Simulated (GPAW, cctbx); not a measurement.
# CdSe: deformation density and structure factors from DFT

Aim: compute the bonding part of the density of CdSe, find which reflections carry it, and see how it biases an ordinary refinement.

**Measured cell.** a = 4.2996 Å, c = 7.0113 Å, by X-ray total scattering PDF refinement (“PDFgetX3: A rapid and highly automatable program for processing powder diffraction data into total scattering pair distribution functions”, 2012, arxiv:1211.7126).

The structure was built from the wurtzite structure type, with a starting volume within about 10 % of a database entry's, and then relaxed; it need not be the stable form. All numbers below are calculated, apart from the measured values cited.

## 1. Relax the structure

The density hangs on the geometry, so cell and atoms are relaxed first, with the symmetry held. The cutoff is set higher than for the density because stress converges slowly with plane waves.

Settings: GPAW 26.7.0, PBE, 570 eV, 4×4×2 k-points (along the axes of the calculation cell), Fermi–Dirac width 0.05 eV, BFGS to 0.03 eV/Å.

```text
cell
1.0
     4.180107046    0.000000000    0.000000000
    -2.090053523    3.620078892    0.000000000
     0.000000000    0.000000000    6.742567022
Cd Se
2 2
Direct
0.333333333 0.666666667 0.000000000
0.666666667 0.333333333 0.500000000
0.333333333 0.666666667 0.377000000
0.666666667 0.333333333 0.877000000
```

```console
$ OMP_NUM_THREADS=1 mpirun -n 4 gpaw python run.py > gpaw.log
```

```text
BFGS:    0      -10.895404        1.620859
BFGS:    1      -10.990928        1.402661
BFGS:    2      -11.319656        0.229791
BFGS:    3      -11.331702        0.042850
BFGS:    4      -11.332203        0.037461
BFGS:    5      -11.332305        0.031689
BFGS:    6      -11.332533        0.019278
cell  4.3913 4.3913 7.1081  90.00 90.00 120.00
volume 118.703 A^3, largest force 0.007 eV/A, largest stress 0.10 GPa
```

The cell moved far, while the k-mesh and basis were chosen for the start, so the final shape may be somewhat biased.

After 6 steps the volume has changed by +16.3 % and the energy by -0.437 eV; the largest stress left is 0.10 GPa. It took 26 s on 4 cores of Arm Neoverse V2 (shared host), peak memory 0.91 GiB.

Relaxed structure: P6_3mc (no. 186), a = 4.3913 Å, b = 4.3913 Å, c = 7.1081 Å, α = 90.00°, β = 90.00°, γ = 120.00°.

```
atom  mult.    x    y       z
 Cd1      2  1/3  2/3  0.9999
 Se1      2  1/3  2/3  0.3771
```

The relaxed a is +2.1 % from the measured value and c +1.4 %; the calculation has no thermal expansion or zero-point motion.

## 2. Density and charge transfer

X-rays see the whole electron density, so the PAW density is rebuilt with its core regions. Subtracting spherical free atoms from the same code cancels the cores and leaves the deformation density Δρ, the part due to bonding.

Settings: PBE, 450 eV, 5×5×3 k-points (along the axes of the calculation cell), Fermi–Dirac width 0.05 eV; primitive cell of 4 atoms.

```console
$ OMP_NUM_THREADS=1 mpirun -n 4 gpaw python run.py > gpaw.log
```

```text
|iter:   1|       0s |  -12.023035 | -0.73 |       |
|iter:   2|       0s |  -11.862687 | -2.49 | -1.16 |
|iter:   3|       1s |  -11.295573 | -1.35 | -1.21 |
...
|iter:   7|       2s |  -11.292978c| -6.33 | -3.49 |
|iter:   8|       3s |  -11.292978c| -7.39 | -4.45c|
|iter:   9|       3s |  -11.292978c| -7.67c| -4.83c|
```

```text
grid (48, 48, 70)  electrons 164.000  moved by bonding 0.880 e
deformation density beyond 0.5 A of the nuclei: max 0.120, min -0.070 e/A^3
atom        x       y       z   Voronoi charge  moment
Cd1    0.3333  0.6667  0.9999      0.318       0.00
Cd2    0.6667  0.3333  0.4999      0.318       0.00
Se3    0.3333  0.6667  0.3771     -0.318       0.00
Se4    0.6667  0.3333  0.8771     -0.318       0.00
mean inner potential of superposed free atoms 13.038 V
total magnetic moment 0.000 muB
```

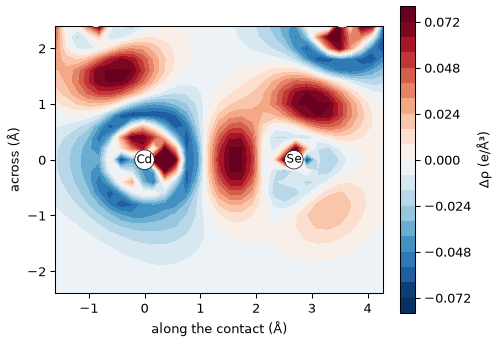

Deformation density in a plane through the shortest contact of the Cd atom at the origin; red gains electrons, blue loses them.

Se gains most (-0.32 e) and Cd loses most (+0.32 e), as electronegativity suggests. Such charges fall far short of formal ones, since overlapping free atoms already put density on their neighbours. Along the shortest contact from the Cd atom at the map's origin, Cd–Se at 2.68 Å, Δρ is +0.06 e/Å³ at the midpoint; the highest value on the line, +0.13, lies at the edge of the range, 0.5 Å from Cd, and is an atomic rather than a bond feature: a modest build-up. Point values carry grid noise of about 0.01 e/Å³. The run needed 9 iterations, 7.3 s.

## 3. Structure factors

The Fourier components of Δρ, added to those of the free atoms, give the static X-ray structure factors; the Mott–Bethe relation turns them into the Fourier components V of the potential that fast electrons feel.

```text
static structure factors of the conventional cell: F in electrons, V (Mott-Bethe) in volts
   h  k  l      d  |F| table  |F| free   |F| DFT   change   |V| free  |V| DFT  change %
   1  0  0  3.8030    73.050    73.077    73.190    0.113     4.983    4.920     -1.3
   0  0  2  3.5541   104.836   104.868   104.938    0.070     6.959    6.916     -0.6
   1  0  1  3.3532    50.744    50.748    50.647   -0.101     3.177    3.203      0.8
   1  0  2  2.5966    48.488    48.468    48.461   -0.007     2.890    2.891      0.0
   1  1  0  2.1956   126.260   126.163   126.077   -0.086     7.043    7.059      0.2
   1  0  3  2.0110    97.304    97.200    97.105   -0.096     5.195    5.210      0.3
   2  0  0  1.9015    59.813    59.742    59.541   -0.202     3.107    3.136      0.9
   1  1  2  1.8679    86.376    86.263    86.150   -0.113     4.427    4.443      0.4
   2  0  1  1.8369    42.012    41.944    42.082    0.138     2.095    2.078     -0.8
   0  0  4  1.7770    20.904    20.844    21.115    0.270     0.913    0.880     -3.6
   2  0  2  1.6766    41.217    41.158    41.032   -0.126     1.997    2.011      0.7
   1  0  4  1.6099     9.844     9.836     9.941    0.105     0.433    0.423     -2.4
   2  0  3  1.4830    85.116    84.999    85.068    0.068     3.861    3.855     -0.1
   2  1  0  1.4374    52.653    52.583    52.669    0.086     2.347    2.340     -0.3
```

The largest X-ray change is +0.27 e on 004, 1.3 % of |F|. For electrons V goes as (Z − F)/g², so a change of F counts against Z − F, which is small at low angle and wherever the atoms' terms cancel: |V| of 004 moves by -3.6 % (0.91 to 0.88 V) against +1.3 % in |F|. The last three rows still change by up to 0.10 e; the table stops while the angles are still low. The tabulated Hartree–Fock atoms differ from the free DFT atoms by up to 0.12 e, so the choice of reference atom matters too.

## 4. The functional ladder

The same geometry is run with other functionals, to see whether the bonding signal is larger than the spread between approximations. Free atoms are LDA for LDA and PBE otherwise; meta-GGAs and hybrids keep PBE cores. Any other changed setting is in the row's label.

```csv
run,ΔF 004 (e),ΔF 200 (e),ΔF 201 (e),q(Se) (e),moved (e),time
PBE,+0.270,-0.202,+0.138,-0.318,0.880,7.3 s
LDA,+0.244,-0.206,+0.130,-0.290,0.802,6.8 s
revPBE,+0.292,-0.199,+0.146,-0.333,0.943,7.1 s
r2SCAN,+0.351,-0.180,+0.176,-0.370,1.006,16 s
PBE 300 eV,+0.269,-0.204,+0.136,-0.317,0.907,5 s
PBE 650 eV,+0.271,-0.201,+0.139,-0.323,0.883,9.7 s
PBE 2×2×2,+0.231,-0.236,+0.147,-0.363,1.017,5.1 s
PBE width 1.2 (unsound),+0.182,-0.166,+0.100,-0.233,0.634,7.1 s
```

At the base's settings ΔF(004) spans +0.244 to +0.351 e, a spread of 40 % of the PBE value; over the three listed reflections the spread is at most 40 %, so the sign holds and the size hangs on the functional. The run marked unsound (smearing far too wide) misses ΔF(004) by 0.088 e. Times are from shared hosts.

## 5. What a spherical-atom refinement makes of it

Routine crystallography fits spherical atoms. To see the bias, intensities are simulated from tabulated atoms plus the DFT change ΔF, so that bonding alone can misfit (7288 reflections of the full sphere, merged to the counts below, to 0.4 Å, 1 % proportional noise plus counting noise, assumed isotropic U as listed, Δρ smeared by the mean U) and refined with cctbx over different ranges.

| range | data | R1 | GooF | U Cd1 (true 0.0084) | U Se1 (true 0.0096) | largest shift (Å) | Δρ max, min (e/Å³) |
| --- | --- | --- | --- | --- | --- | --- | --- |
| all data | 781 | 0.0045 | 0.94 | 0.0084 | 0.0096 | 0.0001 | 0.38, -0.26 |
| low resolution, d > 0.84 | 101 | 0.0031 | 1.09 | 0.0084 | 0.0097 | 0.0001 | 0.11, -0.07 |
| high order, d < 0.75 | 644 | 0.0054 | 0.91 | 0.0084 | 0.0096 | 0.0001 | 0.21, -0.25 |
| occupancies free, d > 0.7 | 165 | 0.0030 | 1.03 | 0.0085 | 0.0096 | 0.0000 | 0.14, -0.09 |

With all data GooF is 0.94, so at this noise the bonding hardly shows; the top residual peak lies 0.54 Å from Cd and 2.14 Å from Se. No U is off by more than 3 s.u. at low resolution. With Cd1 held at 1 and the scale free, the other occupancies refine to Se1 0.999(0.002), within three s.u. of full.

## 6. Answer

Bonding moves 0.88 e in the primitive cell of CdSe and changes the structure factors of the conventional cell in the table above by at most 0.27 e (004, 1.3 %). The shortest bond, Cd–Se, has Δρ = +0.06 e/Å³ at its midpoint. At the base's settings ΔF(004) spans +0.244 to +0.351 e, a spread of 40 % of the PBE value; over the three listed reflections the spread is at most 40 %, so the sign holds and the size hangs on the functional. With all data GooF is 0.94, so at this noise the bonding hardly shows. Limits: static density, frozen cores, no spin–orbit coupling.

[Outputs are excerpts: Python notices, other lines and further rows are left out; steps that failed or that the build refused (PBEsol, TPSS) are not shown.]

[Logs are printed without paths, hosts, clocks, repeated set-up lines and the standing remarks that a program may print on its own settings, such as how far it seeks lower states.]
